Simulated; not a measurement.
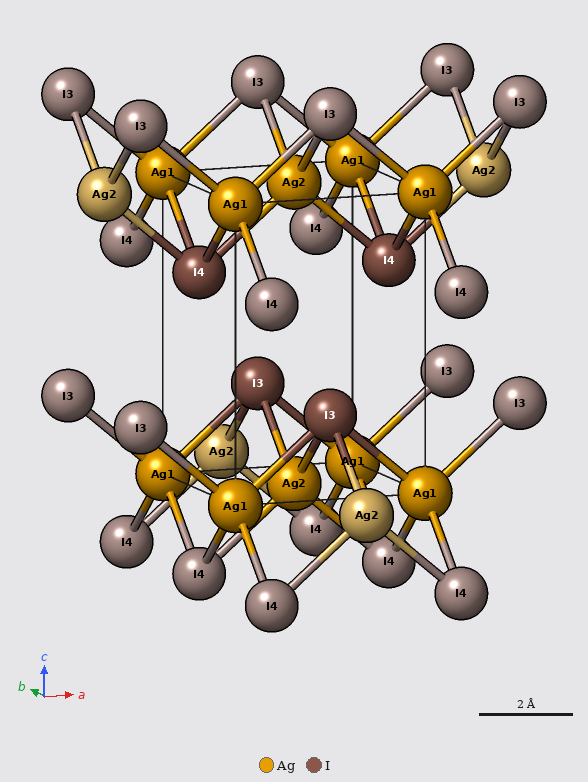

Fig. 1: The structure (ball-and-stick view of the cell of the calculation, seen slightly off an axis; neighbours outside the cell are drawn fainter; atoms are numbered from 1 in the order of the input). An atom can appear more than once, as a periodic image.

**Phonon calculation of AgI**

The run: phonon calculation of AgI (P4/nmm, 4 atoms in the cell). Method and program: DFT, PBEsol, dispersion d4, plane waves, PAW, spin-polarised.

The structure derives from an entry of the Crystallography Open Database. Figures and captions count atoms from 1; the log counts them from 0 in places.

### Input file
```yaml
crystal:
  lattice:
    - [4.37751295215, 0.0, 0.0]
    - [0.0, 4.37751295215, 0.0]
    - [0.0, 0.0, 6.59248015156]
  atoms:
    - { symbol: Ag, position: [0.0, 0.0, 0.0], spin: 1.0 }
    - { symbol: Ag, position: [0.5, 0.5, 0.0], spin: 3.0 }
    - { symbol: I, position: [0.5, 0.0, 0.279127937976], spin: 2.0 }
    - { symbol: I, position: [0.0, 0.5, 0.720872062024], spin: 1.0 }
kpoints:
  mp_grid: { grid: [4, 4, 4] }
scf:
  occupations: { method: gaussian, width: 0.001 }
hamiltonian:
  xc: pbesol
  pseudopotentials: { kind: paw }
  dispersion: d4
phonons:
  supercell: [1, 1, 1]
magnetization:
  spin_polarized: true
```

Launched with:
```bash
dft run input.yaml --threads 1 --pin off --max-ram 3072MiB --backend cpu --events-out ev --progress --plain --runs-dir out
```

### The program's output
```
Engine: dft, x86_64-unknown-linux-gnu
Pseudopotentials: kind: paw
Pseudopotential: Ag, paw, valence charge 19, recommended cutoff 420 eV (normal), Ag.paw
Pseudopotential: I, paw, valence charge 17, recommended cutoff 420 eV (normal), I.paw
Functional definition: PBEsol
  exchange = pbesol_x
  correlation = pbesol_c
Crystal: 4 atoms, lattice volume = 126.329 Å³
Basis set: ecut = 420 eV, 2487 PW (Γ), exchange–correlation on 60×60×90 points (8 copies of the dense FFT grid, shifted against one another)
Bands: 48, of which v1, the nominal top of the filled ones, is band 36 counted from 1 (35 counted from 0)
Symmetry: 4 space group operations
Space group: Pmm2 (ITA 25), of the structure as read, at distance tolerance 5.0e-5 Å
Magnetic group: BNS 25.57 (UNI 155), of the structure as read, at distance tolerance 5.0e-5 Å
k-points: 27 of 64 (time reversal used)
Non-local potential: Ag, projectors of the file, l = 0: 3, l = 1: 2, l = 2: 2, l = 3: 1
Non-local potential: I, projectors of the file, l = 0: 2, l = 1: 2, l = 2: 2, l = 3: 2
PAW form: soft (Blöchl's): semilocal exchange-correlation on the pseudo side does not see the compensation charge
PAW frozen core: Ag, regenerated for the run's functional, and the local potential with it (the file was generated under x = pbe(κ = 0.804, μ = 0.2195149727645171), c = pbe(β = 0.06672455060314922))
PAW frozen core: I, regenerated for the run's functional, and the local potential with it (the file was generated under x = pbe(κ = 0.804, μ = 0.2195149727645171), c = pbe(β = 0.06672455060314922))
PAW one-centre angular grid: Ag, 590 points (default); XC on 64 Gauss nodes
PAW one-centre angular grid: I, 590 points (default); XC on 64 Gauss nodes
Initial density: superposition of atomic densities (chi_scale 0.1, normalization cell)
Starting moments: Σ|m| = 7 μB on 4 of 4 sites
Initial wavefunctions: pseudopotential atomic-orbital guess
Functional: x = pbesol(κ = 0.804, μ = 0.12345679012345678), c = pbesol(β = 0.046)
SCF 1 converged in 14 iterations: F = -29910.725184 eV  dr2 = 6.29e-10
  greatest PAW one-centre occupation: 1.001 electrons in one spin orbital (limit 2), on the Ag atom at site 1 (counted from 0), in its partial waves of l = 0
Bands: 44, of which v1, the nominal top of the filled ones, is band 36 counted from 1 (35 counted from 0)
Symmetry: 16 space group operations
k-points: 18 of 64
Initial density: read from a saved state, or passed on in memory by an earlier SCF of this step, an earlier step, the calling program or the single point that the run made first
Stability of the state it starts from, as read at its close in the collinear treatment: not read negative (Ritz values of 1 − χ₀K, real part plus size of imaginary part, from 0.77 to 0.83, by its mixing steps under the symmetry group of the SCF that read it); its run was given moments
iter 1 solved again at ethr=4.22e-7 eV; its pass at ethr=3.10e-3 eV (dr2=3.04e-4 eV) is discarded
SCF iter   1: F=—  HF=-29910.725182 eV  |F-HF|=—  |Δ(HF+E_count)|=         —  Δρ=5.21e-7 (↑5.21e-7 ↓5.21e-7)  dr2=1.24e-9  dr2_m=0.00e0  M=0.000 μB ∫|m|=0.000 μB  β_m=0.30  ethr=4.22e-7  ⟨swp⟩=5.4  Hψ=5529  notcnv=0
eigensolver tolerance schedule: the retry pair's looser diagonalisation over-reported the residual by 245048.75 of it (diagonalisation noise at an unbounded share of the residual, at the tolerance the schedule requests for it); recorded, not acted on — ethr = c·dr2/N_el stays at c = 1.0e-1
preconditioner: auto → Resta (q_TF=auto, 2.484 Å⁻¹)  ε∞=5.1  [insulator: Δε(μ)=1.331 eV  Ē_g=9.821 eV  σ=0.001 eV  W_gap=1.00  n_scr=36 (ndim 8)  ℏωp=19.8 eV  f_vac=0.186  D(μ)=0.00/eV (n_scr^D=0)  ε∞_Penn≈5.1]
spin=Collinear: Resta preconditioning applied to the charge; magnetization (m = ρ↑ − ρ↓) channel mixes plain (no charge-response kernel on spin).
SCF iter   2: F=—  HF=-29910.725184 eV  |F-HF|=—  |Δ(HF+E_count)|=   1.17e-6  Δρ=1.40e-7 (↑1.40e-7 ↓1.40e-7)  dr2=2.23e-10  dr2_m=0.00e0  M=0.000 μB ∫|m|=0.000 μB  β_m=0.32  ethr=1.72e-12  ⟨swp⟩=3.9  Hψ=1977  notcnv=0
SCF iter   3: F=—  HF=-29910.725184 eV  |F-HF|=—  |Δ(HF+E_count)|=  5.09e-11  Δρ=9.46e-8 (↑9.46e-8 ↓9.46e-8)  dr2=1.08e-10  dr2_m=0.00e0  M=0.000 μB ∫|m|=0.000 μB  β_m=0.59  ethr=1.00e-12  ⟨swp⟩=4.3  Hψ=2467  notcnv=0
SCF iter   4: F=-29910.725184 eV  HF=-29910.725184 eV  |F-HF|=5.09e-11  |Δ(HF+E_count)|=  1.49e-10  Δρ=4.87e-8 (↑4.87e-8 ↓4.87e-8)  dr2=2.89e-11  dr2_m=0.00e0  M=0.000 μB ∫|m|=0.000 μB  ethr=1.00e-12  ⟨swp⟩=4.0  Hψ=2092  notcnv=0
SCF 2 converged in 4 iterations: F = -29910.725184 eV  dr2 = 2.89e-11
Symmetry: 1 space group operations
k-points: 36 of 64 (time reversal used)
Initial density: handed on by an earlier stage of this run
Initial wavefunctions: those handed on with the density
iter 1 solved again at ethr=8.25e-8 eV; its pass at ethr=3.10e-3 eV (dr2=5.94e-5 eV) is discarded
SCF iter   1: F=—  HF=-29910.725183 eV  |F-HF|=—  |Δ(HF+E_count)|=         —  Δρ=4.17e-5 (↑4.17e-5 ↓4.17e-5)  dr2=1.03e-5  dr2_m=0.00e0  M=0.000 μB ∫|m|=0.000 μB  β_m=0.30  ethr=8.25e-8  ⟨swp⟩=3.7  Hψ=6974  notcnv=0  defer=108
preconditioner: auto → Resta (q_TF=auto, 2.484 Å⁻¹)  ε∞=5.1  [insulator: Δε(μ)=1.330 eV  Ē_g=9.821 eV  σ=0.001 eV  W_gap=1.00  n_scr=36 (ndim 8)  ℏωp=19.8 eV  f_vac=0.186  D(μ)=0.00/eV (n_scr^D=0)  ε∞_Penn≈5.1]
spin=Collinear: Resta preconditioning applied to the charge; magnetization (m = ρ↑ − ρ↓) channel mixes plain (no charge-response kernel on spin).
SCF iter   2: F=—  HF=-29910.725179 eV  |F-HF|=—  |Δ(HF+E_count)|=   4.25e-6  Δρ=2.64e-5 (↑2.64e-5 ↓2.64e-5)  dr2=4.31e-6  dr2_m=0.00e0  M=0.000 μB ∫|m|=0.000 μB  β_m=0.55  ethr=1.43e-8  ⟨swp⟩=1.4  Hψ=1536  notcnv=0  defer=108
SCF iter   3: F=—  HF=-29910.725177 eV  |F-HF|=—  |Δ(HF+E_count)|=   1.60e-6  Δρ=4.73e-6 (↑4.73e-6 ↓4.73e-6)  dr2=6.13e-8  dr2_m=0.00e0  M=0.000 μB ∫|m|=0.000 μB  β_m=0.76  ethr=5.99e-9  ⟨swp⟩=2.0  Hψ=2129  notcnv=0  defer=108
SCF iter   4: F=—  HF=-29910.725177 eV  |F-HF|=—  |Δ(HF+E_count)|=   1.48e-8  Δρ=9.31e-7 (↑9.31e-7 ↓9.31e-7)  dr2=6.54e-9  dr2_m=0.00e0  M=0.000 μB ∫|m|=0.000 μB  β_m=0.81  ethr=8.51e-11  ⟨swp⟩=2.6  Hψ=2653  notcnv=0  defer=108
SCF iter   5: F=—  HF=-29910.725177 eV  |F-HF|=—  |Δ(HF+E_count)|=  2.26e-10  Δρ=3.88e-7 (↑3.88e-7 ↓3.88e-7)  dr2=8.59e-10  dr2_m=0.00e0  M=0.000 μB ∫|m|=0.000 μB  β_m=0.82  ethr=9.08e-12  ⟨swp⟩=2.0  Hψ=2044  notcnv=0  defer=108
SCF iter   6: F=—  HF=-29910.725177 eV  |F-HF|=—  |Δ(HF+E_count)|=  1.53e-10  Δρ=2.07e-7 (↑2.07e-7 ↓2.07e-7)  dr2=1.94e-10  dr2_m=0.00e0  M=0.000 μB ∫|m|=0.000 μB  β_m=0.79  ethr=1.19e-12  ⟨swp⟩=2.0  Hψ=2697  notcnv=0  defer=108
SCF iter   7: F=—  HF=-29910.725177 eV  |F-HF|=—  |Δ(HF+E_count)|=  2.18e-11  Δρ=5.72e-8 (↑5.72e-8 ↓5.72e-8)  dr2=2.18e-11  dr2_m=0.00e0  M=0.000 μB ∫|m|=0.000 μB  β_m=0.89  ethr=1.00e-12  ⟨swp⟩=2.2  Hψ=1835  notcnv=0  defer=108
SCF iter   8: F=-29910.725177 eV  HF=-29910.725177 eV  |F-HF|=0.00e0  |Δ(HF+E_count)|=  2.18e-11  Δρ=1.90e-8 (↑1.90e-8 ↓1.90e-8)  dr2=2.57e-12  dr2_m=0.00e0  M=0.000 μB ∫|m|=0.000 μB  ethr=1.00e-12  ⟨swp⟩=5.0  Hψ=5616  notcnv=0
SCF 3 converged in 8 iterations: F = -29910.725177 eV  dr2 = 2.57e-12
  greatest PAW one-centre occupation: 1.001 electrons in one spin orbital (limit 2), on the Ag atom at site 0 (counted from 0), in its partial waves of l = 0
Symmetry: 2 space group operations
k-points: 24 of 64 (time reversal used)
iter 1 solved again at ethr=3.97e-8 eV; its pass at ethr=3.10e-3 eV (dr2=2.86e-5 eV) is discarded
SCF iter   1: F=—  HF=-29910.725167 eV  |F-HF|=—  |Δ(HF+E_count)|=         —  Δρ=4.75e-5 (↑4.75e-5 ↓4.75e-5)  dr2=1.18e-5  dr2_m=0.00e0  M=0.000 μB ∫|m|=0.000 μB  β_m=0.30  ethr=3.97e-8  ⟨swp⟩=3.8  Hψ=4557  notcnv=0  defer=73
preconditioner: auto → Resta (q_TF=auto, 2.484 Å⁻¹)  ε∞=5.1  [insulator: Δε(μ)=1.332 eV  Ē_g=9.822 eV  σ=0.001 eV  W_gap=1.00  n_scr=36 (ndim 8)  ℏωp=19.8 eV  f_vac=0.186  D(μ)=0.00/eV (n_scr^D=0)  ε∞_Penn≈5.1]
spin=Collinear: Resta preconditioning applied to the charge; magnetization (m = ρ↑ − ρ↓) channel mixes plain (no charge-response kernel on spin).
SCF iter   2: F=—  HF=-29910.725170 eV  |F-HF|=—  |Δ(HF+E_count)|=   2.82e-6  Δρ=3.06e-5 (↑3.06e-5 ↓3.06e-5)  dr2=4.72e-6  dr2_m=0.00e0  M=0.000 μB ∫|m|=0.000 μB  β_m=0.54  ethr=1.63e-8  ⟨swp⟩=1.3  Hψ=993  notcnv=0  defer=73
SCF iter   3: F=—  HF=-29910.725169 eV  |F-HF|=—  |Δ(HF+E_count)|=   9.70e-7  Δρ=6.74e-6 (↑6.74e-6 ↓6.74e-6)  dr2=1.22e-7  dr2_m=0.00e0  M=0.000 μB ∫|m|=0.000 μB  β_m=0.73  ethr=6.56e-9  ⟨swp⟩=2.0  Hψ=1741  notcnv=0  defer=73
SCF iter   4: F=—  HF=-29910.725169 eV  |F-HF|=—  |Δ(HF+E_count)|=  7.86e-10  Δρ=1.50e-6 (↑1.50e-6 ↓1.50e-6)  dr2=1.53e-8  dr2_m=0.00e0  M=0.000 μB ∫|m|=0.000 μB  β_m=0.77  ethr=1.70e-10  ⟨swp⟩=2.0  Hψ=1643  notcnv=0  defer=73
SCF iter   5: F=—  HF=-29910.725169 eV  |F-HF|=—  |Δ(HF+E_count)|=  6.55e-10  Δρ=6.01e-7 (↑6.01e-7 ↓6.01e-7)  dr2=3.10e-9  dr2_m=0.00e0  M=0.000 μB ∫|m|=0.000 μB  β_m=0.84  ethr=2.13e-11  ⟨swp⟩=2.0  Hψ=1361  notcnv=0  defer=73
SCF iter   6: F=—  HF=-29910.725169 eV  |F-HF|=—  |Δ(HF+E_count)|=  4.66e-10  Δρ=3.20e-7 (↑3.20e-7 ↓3.20e-7)  dr2=5.31e-10  dr2_m=0.00e0  M=0.000 μB ∫|m|=0.000 μB  β_m=0.91  ethr=4.30e-12  ⟨swp⟩=2.0  Hψ=1395  notcnv=0  defer=73
SCF iter   7: F=—  HF=-29910.725169 eV  |F-HF|=—  |Δ(HF+E_count)|=  1.53e-10  Δρ=8.38e-8 (↑8.38e-8 ↓8.38e-8)  dr2=6.63e-11  dr2_m=0.00e0  M=0.000 μB ∫|m|=0.000 μB  β_m=0.96  ethr=1.00e-12  ⟨swp⟩=2.0  Hψ=1413  notcnv=0  defer=73
SCF iter   8: F=—  HF=-29910.725169 eV  |F-HF|=—  |Δ(HF+E_count)|=  6.91e-11  Δρ=2.96e-8 (↑2.96e-8 ↓2.96e-8)  dr2=6.61e-12  dr2_m=0.00e0  M=0.000 μB ∫|m|=0.000 μB  β_m=0.98  ethr=1.00e-12  ⟨swp⟩=1.2  Hψ=987  notcnv=0  defer=73
SCF iter   9: F=-29910.725169 eV  HF=-29910.725169 eV  |F-HF|=0.00e0  |Δ(HF+E_count)|=  3.64e-12  Δρ=1.23e-8 (↑1.23e-8 ↓1.23e-8)  dr2=1.00e-12  dr2_m=0.00e0  M=0.000 μB ∫|m|=0.000 μB  ethr=1.00e-12  ⟨swp⟩=5.0  Hψ=3734  notcnv=0
SCF 4 converged in 9 iterations: F = -29910.725169 eV  dr2 = 1.00e-12
iter 1 solved again at ethr=1.82e-12 eV; its pass at ethr=3.10e-3 eV (dr2=1.31e-9 eV) is discarded
SCF iter   1: F=—  HF=-29910.725180 eV  |F-HF|=—  |Δ(HF+E_count)|=         —  Δρ=5.16e-7 (↑5.16e-7 ↓5.16e-7)  dr2=4.49e-10  dr2_m=0.00e0  M=0.000 μB ∫|m|=0.000 μB  β_m=0.30  ethr=1.82e-12  ⟨swp⟩=3.3  Hψ=4444  notcnv=0  defer=73
preconditioner: auto → Resta (q_TF=auto, 2.484 Å⁻¹)  ε∞=5.1  [insulator: Δε(μ)=1.330 eV  Ē_g=9.820 eV  σ=0.001 eV  W_gap=1.00  n_scr=36 (ndim 8)  ℏωp=19.8 eV  f_vac=0.186  D(μ)=0.00/eV (n_scr^D=0)  ε∞_Penn≈5.1]
spin=Collinear: Resta preconditioning applied to the charge; magnetization (m = ρ↑ − ρ↓) channel mixes plain (no charge-response kernel on spin).
SCF iter   2: F=—  HF=-29910.725180 eV  |F-HF|=—  |Δ(HF+E_count)|=  4.37e-11  Δρ=3.61e-7 (↑3.61e-7 ↓3.61e-7)  dr2=2.41e-10  dr2_m=0.00e0  M=0.000 μB ∫|m|=0.000 μB  β_m=0.65  ethr=1.00e-12  ⟨swp⟩=1.0  Hψ=983  notcnv=0  defer=73
SCF iter   3: F=—  HF=-29910.725180 eV  |F-HF|=—  |Δ(HF+E_count)|=  1.42e-10  Δρ=4.49e-8 (↑4.49e-8 ↓4.49e-8)  dr2=1.86e-11  dr2_m=0.00e0  M=0.000 μB ∫|m|=0.000 μB  β_m=0.81  ethr=1.00e-12  ⟨swp⟩=2.1  Hψ=1236  notcnv=0  defer=73
SCF iter   4: F=-29910.725180 eV  HF=-29910.725180 eV  |F-HF|=1.09e-11  |Δ(HF+E_count)|=  5.09e-11  Δρ=2.65e-8 (↑2.65e-8 ↓2.65e-8)  dr2=5.34e-12  dr2_m=0.00e0  M=0.000 μB ∫|m|=0.000 μB  ethr=1.00e-12  ⟨swp⟩=5.0  Hψ=3731  notcnv=0
SCF 5 converged in 4 iterations: F = -29910.725180 eV  dr2 = 5.34e-12
SCF converged after 4 iterations
Magnetization: 0.0000 μB (36.0000 up, 36.0000 down)
Absolute magnetization: 0.0000 μB (∫|ρ↑−ρ↓|)
Spin contamination: 0.0000 ħ² per cell (⟨S²⟩ above its minimum at these occupations)
Per-site moments (μB) at R_I (Å): [(0.0, 1.179547336273191), (0.0, 1.179547336273191), (0.0, 1.1795473362731912), (0.0, 1.179547336273191)]
Free energy (F): -29910.725184 eV
Harris-Foulkes:  -29910.725184 eV  (|F-HF|=5.09e-11)
Internal energy: -29910.725184 eV  (E = F + TS)
E sigma→0 (E₀):  -29910.725184 eV
Fermi energy:    8.318571 eV
--- Per-component energies (eV) ---
  E_band       = -1503.285156
  E_kinetic    = 1433.986206
  E_local      = -11733.279680  (includes V_loc(G=0)·N_el)
  E_nonlocal   = -8.095023
  E_hartree    = 5594.130094
  E_xc         = -618.913349
  E_vxc        = -721.866204  (∫ρ·V_xc dr)
  E_paw        = -17146.237615  (= ΣΔE_a)
  E_vpaw       = -1662.290929  (= ΣTr[D̂ρ^β])
  E_aug_tail   = 0.000540  (compensation charges beyond the density's cutoff)
  E_ewald      = -7432.890854
  E_disp       = -0.895266  (pairwise vdW)
  E_core_change = 1.469762  (= ΣΔE_core)
  E_smearing   = -0.000000  (= −TS)
  E_closure    = -0.000000  (closes the sum)
  Σ components = -29910.725184   (vs F -29910.725184, Δ=0.00e0)
--- Forces (eV/Å), atoms counted from 1 ---
  atom   1  Ag     0.00000000     0.00000000    -0.00000000
  atom   2  Ag     0.00000000     0.00000000     0.00000000
  atom   3  I      0.00000000     0.00000000     0.00374645
  atom   4  I      0.00000000     0.00000000    -0.00374645
  max |Σ_I F_I| component: 4.34e-19 eV/Å
--- Band table (eV; the first three rows and the last of 36) ---
  k-point 0 ↑: bands = ["-83.0670", "-83.0629", "-46.6273", "-46.6273", "-46.5920", "-46.5920", "-46.5865", "-46.5801", "-37.0736", "-37.0735", "-37.0604", "-37.0604", "-37.0601", "-37.0601", "-37.0134", "-37.0130", "-37.0110", "-37.0108", "-5.2180", "-4.7288", "2.5027", "3.0507", "3.2388", "3.2388", "3.3613", "4.1707", "4.1707", "4.6328", "4.6572", "4.9633", "5.4721", "5.9445", "5.9445", "6.8970", "7.6532", "7.6532", "8.9839", "11.6249", "11.6825", "12.9484", "12.9484", "13.5852", "16.2803", "16.6650"]
  k-point 1 ↑: bands = ["-83.0670", "-83.0629", "-46.6273", "-46.6273", "-46.5920", "-46.5920", "-46.5865", "-46.5800", "-37.0736", "-37.0735", "-37.0604", "-37.0604", "-37.0601", "-37.0601", "-37.0133", "-37.0131", "-37.0110", "-37.0108", "-5.1515", "-4.8063", "2.5833", "2.9786", "3.2077", "3.2077", "3.3613", "4.2009", "4.2009", "4.6373", "4.7528", "4.9633", "5.4721", "6.0740", "6.0740", "6.5059", "7.4445", "7.4445", "9.6945", "11.6985", "11.7427", "13.1025", "13.2321", "13.2321", "14.9245", "16.7217"]
  k-point 2 ↑: bands = ["-83.0670", "-83.0629", "-46.6273", "-46.6273", "-46.5920", "-46.5920", "-46.5865", "-46.5800", "-37.0736", "-37.0735", "-37.0605", "-37.0605", "-37.0601", "-37.0601", "-37.0133", "-37.0131", "-37.0110", "-37.0109", "-4.9855", "-4.9833", "2.7286", "2.8424", "3.1788", "3.1788", "3.3614", "4.2280", "4.2280", "4.6419", "4.8673", "4.9633", "5.4721", "6.1890", "6.2529", "6.2529", "7.1921", "7.1921", "10.5781", "11.5170", "11.9468", "12.6283", "13.5679", "13.5679", "13.9905", "16.1050"]
  k-point 17 ↓: bands = ["-83.0650", "-83.0650", "-46.6307", "-46.6307", "-46.5891", "-46.5891", "-46.5833", "-46.5833", "-37.0733", "-37.0733", "-37.0604", "-37.0604", "-37.0603", "-37.0603", "-37.0127", "-37.0127", "-37.0110", "-37.0110", "-4.6913", "-4.6913", "2.9653", "2.9653", "3.6890", "3.6890", "3.8652", "3.8652", "3.9579", "3.9579", "4.7164", "4.7164", "5.0914", "5.0914", "5.3936", "5.3936", "6.0913", "6.0913", "12.1649", "12.1649", "12.2340", "12.2340", "14.1466", "14.1466", "14.3435", "14.3435"]
--- Phonons: 3 displaced members + reference (amplitude 0.0025 Å, Σ member SCF iterations 21) ---
  symmetry images taken by strict's conditions (phonons.symmetry_images: auto; settled by no image being taken that strict refuses)
  ASR residual: 2.586e-4 → 0.000e0 eV/Å²; symmetrization residual: 9.852e-5 eV/Å²
  pairwise dispersion correction: d4 (s6 = 1.0, s8 = 1.71885698, s9 = 1.0, a1 = 0.47901421, a2_bohr = 5.96771589), with the weights of each atom's references fixed at the reference crystal's, and the forces and stress that the weights' published response gives there kept as a pressure on the atom's counted neighbours (hamiltonian.dispersion)
  largest component of a force at the reference: 3.7e-3 eV/Å
  ASR residual per site (eV/Å²): 2.59e-4 2.59e-4 1.60e-4 1.60e-4
  Γ frequencies (cm⁻¹): 0.00 0.00 0.00 24.94 24.94 67.63 67.63 74.17 103.88 103.88 114.94 123.34
  density of states and harmonic sums: on the 14×14×10 q-mesh, interpolated from the force constants of a 1×1×1 supercell (no non-analytic term)
  largest difference from the sums on the solved wave vectors: F 5.64e-1 eV, S 7.81e-4 and C_V 2.17e-4 eV/K
  zero-point energy: 0.050507 eV/cell   skipped modes (ω ≤ 0): 110, of them read as no rigid motion or as one in doubt: 107 (4.847e-1 modes/cell left out, lowest -39.08 cm⁻¹)   left out of the sums: 4.05e-2 of the cell's modes: C_V's classical limit lies that fraction below 3 k_B per atom; for a crystal, a wire or a layer, F and S can be off by more, and a phonons.interpolated_qmesh denser along its periods is the remedy for the sampling
```

### Key numbers

```tsv
quantity	value
outcome	converged
space group (tolerance 0.01 Å)	P4/nmm (129)
electrons treated	72
free energy	−29910.7252 eV
Fermi energy	8.319 eV
gap on the k-point mesh	1.33 eV
net moment of the cell	0.00 μB
integrated absolute moment	0.00 μB
largest force (length of the vector)	0.004 eV/Å
hardware	1 thread of Intel Xeon (Sapphire Rapids), 32 GiB of memory available, shared host
wall time	63 s
peak memory	0.62 GiB
```

### Notes

Settings chosen away from the usual ones: magnetization = {"spin_polarized": true}, scf.occupations.method = "gaussian", scf.occupations.width = 0.001, hamiltonian.dispersion = "d4".
